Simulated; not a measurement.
# V_C-Ga_C in C (Fd-3m), charge −2, part 2 of 2

Aim: the structure, spin and electronic states of V_C-Ga_C in C (Fd-3m) with charge −2. The model is a cell of 128 host atoms with 1 site emptied and Ga put on another atom's site.

Plane-wave PAW DFT, PBEsol; relaxation and single points of a defect supercell at fixed charge in a uniform background.

So far: The starting structure; Relaxation, PBEsol.

## 2. Relaxation, PBEsol (continued)

Level of this step: plane-wave PAW DFT, PBEsol; relaxation of all atoms of a defect supercell at fixed charge in a uniform background; PAW set soft_1.

Step by step:

```tsv
step	energy less that of the first step (eV)	largest force component (eV/Å)
1	0.0000	17.0733
2	-11.3205	8.2253
3	-14.7633	3.8879
4	-15.5939	2.3266
5	-16.0447	0.3906
6	-16.0533	0.1654
7	-16.0570	0.0295
8	-16.0572	0.0100
```

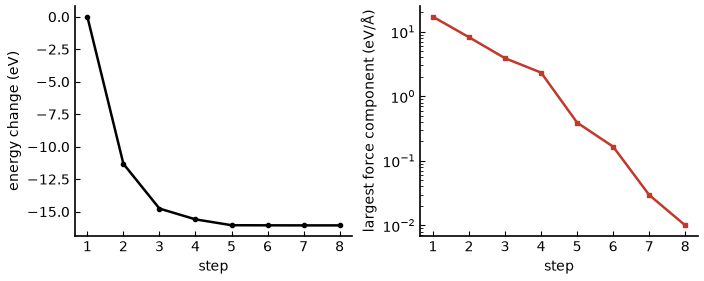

Energy and largest force along the relaxation.

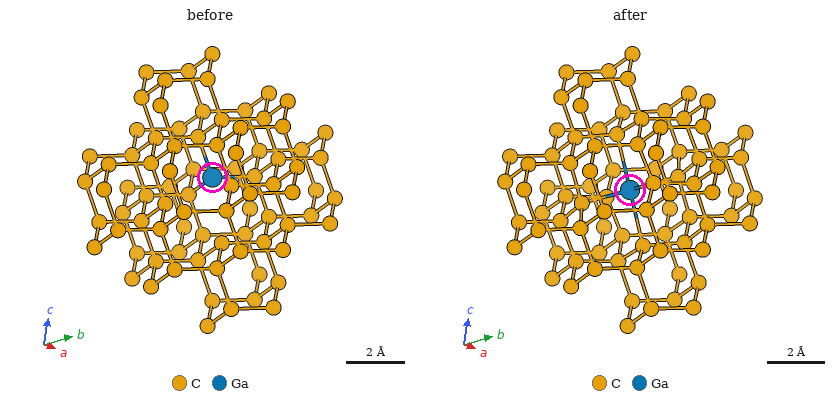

Before and after: the atoms that start within 5 Å of the centre. Ga54, which moves most, is ringed if it is among them.

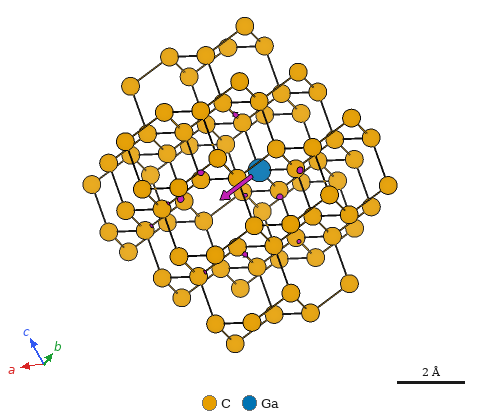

Displacements in the relaxation from the typed sites near the centre, exaggerated, the mean shift taken out; the longest in the cell stands for 0.76 Å.

The atoms that moved most (Å, from the sites as typed, ahead of the random displacement, the mean shift of all atoms taken out):

```tsv
atom	dx	dy	dz	length
Ga54	-0.440	0.440	0.441	0.763
C84	-0.047	-0.115	0.033	0.129
C78	-0.047	0.033	-0.115	0.129
C55	0.054	0.108	-0.040	0.127
C85	0.115	0.039	0.039	0.127
C61	0.054	-0.040	0.108	0.127
C53	-0.108	-0.046	-0.046	0.126
C116	0.038	-0.027	-0.027	0.054
```

The largest force component ends at 0.0100 eV/Å, within the tolerance of 0.02 eV/Å. The energy fell by 16.06 eV, counted from the randomly displaced start.

Neighbours of the ideal centre at the end:

```tsv
atom	distance (Å)
Ga54	0.010
C85	2.015
C84	2.017
C78	2.023
C61	2.025
C53	2.030
C55	2.031
C90	2.654
C60	2.658
C92	2.661
C79	2.662
C86	2.665
C62	2.666
C83	2.666
C48	2.667
C56	2.670
```

## 3. Single point on the relaxed structure

Defect states can disperse in a cell of this size, so the energy is taken again at a 2×2×2 shifted mesh, on the relaxed structure. This run also reports how far each state near the gap is spread, and the spin density at the nuclei.

The sampling is now a 2×2×2 shifted mesh.

File qm2_M1.point/input.yaml:

```yaml
crystal:
  checkpoint: "../qm2_M1.relax.run"
  host: checkpoint
total_charge: -2
basis:
  ecutwfc: 420
  xc_grid: 2
hamiltonian:
  xc: pbesol
  pseudopotentials: { kind: paw, paw: { folder: soft_1 }, xc_functional: pbe }
kpoints:
  mp_grid: { grid: [2, 2, 2], shift: [0.5, 0.5, 0.5] }
magnetization:
  spin_polarized: true
  initial_magnetization: 1
  spin_locking: { lock_magnetization: hard }
scf:
  occupations: { method: fermi_dirac, width: 0.01 }
  max_iter: 80
output:
  forces: true
  eigenvalues: true
  charged_corrections:
    epsilon: 5.87
    static_epsilon: 5.87
    defect_position: [0.40625, 0.53125, 0.53125]
  eigenstates: { localisation: true }
  populations: true
  efg: {}
checkpoint:
  read: "../qm2_M1.relax.run"
  write: "../qm2_M1.point.run"
  compress: false
  write_wavefunctions: false
  write_every: 100000
```

Run with:

```
$ dft run input.yaml --threads 4 --pin off --max-ram 15073MiB --backend cpu --events-out ev --progress --plain --runs-dir out
```

Numbers of over 12 decimals in the logs are rounded to 6 here.

Log:

```text
[...]
crystal.checkpoint: the structure is that of <dir>, a `relax` run, at its step 8: its result, under pbesol at a charge of -2 e; 127 atoms read, 0 with a starting moment; crystal.structure_sha256 for this input is
[...]
Crystal: 127 atoms, lattice volume = 718.100 Å³
Basis set: ecut = 420 eV, 14163 PW (Γ), exchange–correlation on 144×144×144 points (8 copies of the dense FFT grid, shifted against one another)
Bands: 387, of which v1, the nominal top of the filled ones, is band 260 counted from 1 (259 counted from 0)
Symmetry: 1 space group operations
[...]
k-points: 4 of 8 (time reversal used)
[...]
Stability of the state it starts from, as read at its close in the collinear treatment: not read negative (Ritz values of 1 − χ₀K, real part plus size of imaginary part, from 1.0 to 1.3, by its mixing steps under no symmetry); [...]
Starting moments: Σ|m| = 1 μB on 127 of 127 sites; this step starts from the density that it was given
[...]
iter 1 solved again at ethr=9.37e-5 eV; its pass at ethr=3.10e-3 eV (dr2=4.87e-1 eV) is discarded
[...]
SCF iter  10: F=-34785.743358 eV  HF=-34785.743358 eV  |F-HF|=3.76e-9  |Δ(HF+E_count)|=   3.53e-9  Δρ=5.61e-7 (↑2.35e-7 ↓5.61e-7)  dr2=4.75e-9  dr2_m=3.61e-10  M=1.000 μB ∫|m|=1.091 μB  ethr=5.56e-12  ⟨swp⟩=3.0  Hψ=6722  notcnv=0
SCF 1 converged in 10 iterations: F = -34785.743358 eV  dr2 = 4.75e-9
[...]
SCF converged after 10 iterations
[...]
Magnetization: 1.0000 μB (260.0000 up, 259.0000 down)
Absolute magnetization: 1.0984 μB (∫|ρ↑−ρ↓|, with the PAW one-centre terms)
[...]
Per-site moments (μB) at R_I (Å): [(0.000171353, 0.634638), (9.563802365792812e-5, 0.634589), (0.000327401, 0.634185), [... 124 left out ...]
Free energy (F): -34785.743358 eV
[...]
Internal energy: -34785.740401 eV  (E = F + TS)
E sigma→0 (E₀):  -34785.741880 eV
Entropy (-TS):   -0.002957 eV (-0.023 meV/atom)
Fermi energy:    15.642791 (↑ 16.754640, ↓ 15.614652) eV
[...]
--- Forces (eV/Å), atoms counted from 1 ---
  atom   1  C      0.03958893     0.04148148     0.04452810
  atom   2  C     -0.03768219    -0.03689653    -0.03855114
  [... 50 atoms left out ...]
  atom  53  C      0.03596393     0.10726990     0.10886587
  atom  54  Ga    -0.01095679     0.00448262    -0.00313585
  atom  55  C     -0.29293854    -0.09047299    -0.05373889
  [... 4 atoms left out ...]
  atom  60  C      0.17944795    -0.03779633    -0.06288184
  atom  61  C     -0.29370105    -0.05462789    -0.08957768
  [... 16 atoms left out ...]
  atom  78  C      0.29698681     0.05835856     0.08689810
  [... 5 atoms left out ...]
  atom  84  C      0.29669150     0.08708526     0.05450148
  atom  85  C     -0.03813085    -0.10329430    -0.10893238
  [... 4 atoms left out ...]
  atom  90  C     -0.18403436     0.06383816     0.03772422
  [... 1 atom left out ...]
  atom  92  C      0.04601094    -0.21407845     0.00720774
  [... 35 atoms left out ...]
  max |Σ_I F_I| component: 3.92e-7 eV/Å
--- PAW observables at the nuclei: V_zz in 10²¹ V/m², potentials from the cell's mean, atoms counted from 1 ---
  [... 104 lines on atoms farther from the defect left out ...]
  atom  53  C  V_zz =    -3.768412   η = 0.0549   by run symmetry: allowed
            electrostatic potential = -421.334389 V   contact ρ = 859.937237 e/Å³   contact ρ_s (e/Å³): all electrons +0.265767, valence +0.348340
  atom  54  Ga V_zz =    -1.000614   η = 0.6982   by run symmetry: allowed
[...]
atom  55  C  V_zz =    -3.571254   η = 0.0557   by run symmetry: allowed
[...]
atom  60  C  V_zz =    -0.682683   η = 0.6971   by run symmetry: allowed
[...]
atom  61  C  V_zz =    -3.572509   η = 0.0557   by run symmetry: allowed
[...]
atom  78  C  V_zz =    -3.570082   η = 0.0559   by run symmetry: allowed
[...]
atom  84  C  V_zz =    -3.569946   η = 0.0558   by run symmetry: allowed
[...]
atom  85  C  V_zz =    -3.768474   η = 0.0553   by run symmetry: allowed
[...]
atom  90  C  V_zz =    -0.682423   η = 0.6972   by run symmetry: allowed
[...]
atom  92  C  V_zz =    -0.784981   η = 0.5063   by run symmetry: allowed
[...]
--- Charged-cell corrections in eV (Makov–Payne, q = -2.000 e, ε = 5.870) ---
[...]
E_corr1          = +1.582420  (monopole, q²α_M/2εL)
[...]
--- Band table (eV; the first three rows and the last of 8) ---
[...]
[... further k-points left out ...]
--- Löwdin populations: 127 sites ---
  site symbol       q [e]    m [muB]
     0      C      3.9976     0.0003
     1      C      3.9973     0.0001
  [... 50 atoms left out ...]
    52      C      4.2396     0.1185
    53     Ga     12.4769    -0.0183
    54      C      4.2284     0.1493
  [... 4 atoms left out ...]
    59      C      3.9858    -0.0010
    60      C      4.2284     0.1491
  [... 16 atoms left out ...]
    77      C      4.2283     0.1496
  [... 5 atoms left out ...]
    83      C      4.2282     0.1497
    84      C      4.2396     0.1186
  [... 4 atoms left out ...]
    89      C      3.9859    -0.0010
  [... 1 atom left out ...]
    91      C      3.9852    -0.0005
  [... 35 atoms left out ...]
  spilling = 0.003280 (of n_electrons = 519.000000)
```

Wall time 4.1 min (4 threads of Arm Neoverse V2, shared host); peak memory 5.7 GiB; 16 min of CPU time.

The column dr2 measures how far the density is from self-consistency, as an energy; F and HF (Harris–Foulkes) agree once it is small.

Under PBEsol at a 2×2×2 shifted mesh the largest force component on this structure is 0.30 eV/Å, so it isn't at rest in these settings.

From eigenstates.tsv, first k-point; energies on the run's zero. The participation number counts the atoms that a state is spread over, of 127; bands count from 0.

```tsv
spin	band	energy (eV)	occupation	participation	largest share on	share
down	253	12.570	1.00	113.1	C55	0.02
down	254	12.996	1.00	116.9	C55	0.01
down	255	13.179	1.00	123.7	C63	0.01
down	256	13.716	1.00	15.5	C53	0.15
down	257	13.895	1.00	15.4	C55	0.11
down	258	15.604	0.74	10.9	C53	0.19
down	259	15.952	0.00	10.9	C78	0.15
down	260	18.022	0.00	114.0	C13	0.01
down	261	18.061	0.00	114.6	C39	0.01
down	262	18.078	0.00	115.5	C43	0.02
down	263	18.082	0.00	112.5	C43	0.01
up	254	12.972	1.00	115.2	C55	0.01
up	255	13.169	1.00	123.5	C53	0.01
up	256	13.554	1.00	16.5	C53	0.14
up	257	13.691	1.00	16.4	C55	0.11
up	258	15.358	1.00	11.0	C53	0.19
up	259	15.661	1.00	11.2	C78	0.14
up	260	18.017	0.00	114.1	C13	0.01
up	261	18.056	0.00	114.8	C39	0.01
up	262	18.072	0.00	115.9	C43	0.02
up	263	18.076	0.00	112.8	C43	0.01
up	264	18.095	0.00	112.5	C33	0.01
```

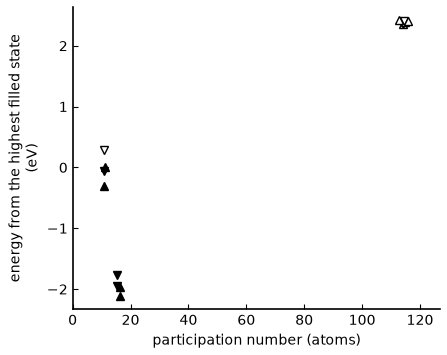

States next to the filling edge at the first k-point: energy against spread. Filled marks are occupied, open marks empty; triangles up and down are the spins.

Löwdin populations of the atoms near the centre, and their excess over far atoms of the same element, which can also hold differences between inequivalent host sites (the log counts sites from 0):

```tsv
atom	distance from the centre (Å)	electrons	excess
Ga54	0.01	12.477	-
C85	2.01	4.240	0.242
C84	2.02	4.228	0.230
C78	2.02	4.228	0.231
C61	2.02	4.228	0.231
C53	2.03	4.240	0.242
C55	2.03	4.228	0.231
C90	2.65	3.986	-0.012
```

The largest moments in the atoms' spheres: C84 0.07, C78 0.07, C55 0.07, C61 0.07, C85 0.05, C53 0.05 μB.

Isotropic hyperfine couplings from the contact spin densities (Fermi contact term with core polarisation, no dipolar part), the largest:

```tsv
atom	isotope	distance from the centre (Å)	contact spin density (e/Å³)	A (MHz)
Ga54	69Ga	0.01	-1.07	-169.9
C78	13C	2.02	0.294	49.0
C84	13C	2.02	0.294	49.0
C55	13C	2.03	0.293	48.8
C61	13C	2.02	0.293	48.8
C85	13C	2.01	0.266	44.3
C53	13C	2.03	0.266	44.3
C21	13C	4.43	0.0398	6.6
C117	13C	4.41	0.0398	6.6
C82	13C	4.07	0.0330	5.5
```

From the caveats of place-levels on the PBEsol run of this state at a 2×2×2 shifted mesh, each cut to its opening words:

- charge −2 (1 μB): it parts from the run at its places by a charge that spreads by about 1.5 Å along one vector (1.4 Å or more is wide), by its potential at epsilon 5.87, taken [...]
- charge −2 (1 μB): its moments are held at its close (magnetization.spin_locking), by a field of 0.023 eV a Bohr magneton, and its energy and levels are of the state that this [...]

## 4. Results

| Property | Result |
| --- | --- |
| charge | −2 |
| total moment | 1.00 μB, locked in the input |
| energy gained in the first finished relaxation of this state as set up | 16.06 eV, from the randomly displaced start |
| largest displacement from the ideal sites | 0.76 Å |
| atoms nearest to the centre | Ga 0.01, C 2.01, C 2.02, C 2.02, C 2.02, C 2.03, C 2.03 Å |
| correction by place-levels, image charge and alignment (PBEsol) | 1.40 eV |
| states at the filling edge | filled in part |

What this shows: At charge −2 the cell relaxes by 16.06 eV from its start (a figure that depends in part on that start) in its first finished relaxation; after the last one (PBEsol) atoms stand up to 0.76 Å from the ideal sites. place-levels (PBEsol) holds charge −2 at 1 μB, and puts (−1/−2) at 2.92 eV above the valence top, with a gap of 4.02 eV. The energy fell by 16.057 eV from the randomly displaced start; against the sites as typed, Ga54 ends farthest off, by 0.76 Å, once the mean shift is taken out. Against a neutral run at the same places, place-levels reads the difference in charge as wide (1.49 Å where it is widest against the cell, wide from 1.42 Å); the carrier so read can be that of either run. Under PBEsol at a 2×2×2 shifted mesh, some levels at the filling edge are filled in part, under a smearing of 0.01 eV. Limits: PBEsol makes the gap too small and tends to spread out bound carriers; force components of up to 0.30 eV/Å remain in a run at the final settings.

[Logs are printed without paths, hosts, clocks, repeated set-up lines and the standing remarks that a program may print on its own settings, such as how far it seeks lower states.]

[Hosts, paths, dates, database ids (printed as entryN), source tags and the programs' standing remarks are cut or masked in the printed files.]

[A defect's name tells the site on which it was built; relaxed atoms can leave that site.]

[For some hosts the program warned that the k-mesh of the response run may be too coarse for force constants and the static dielectric constant; such warnings are not shown here.]
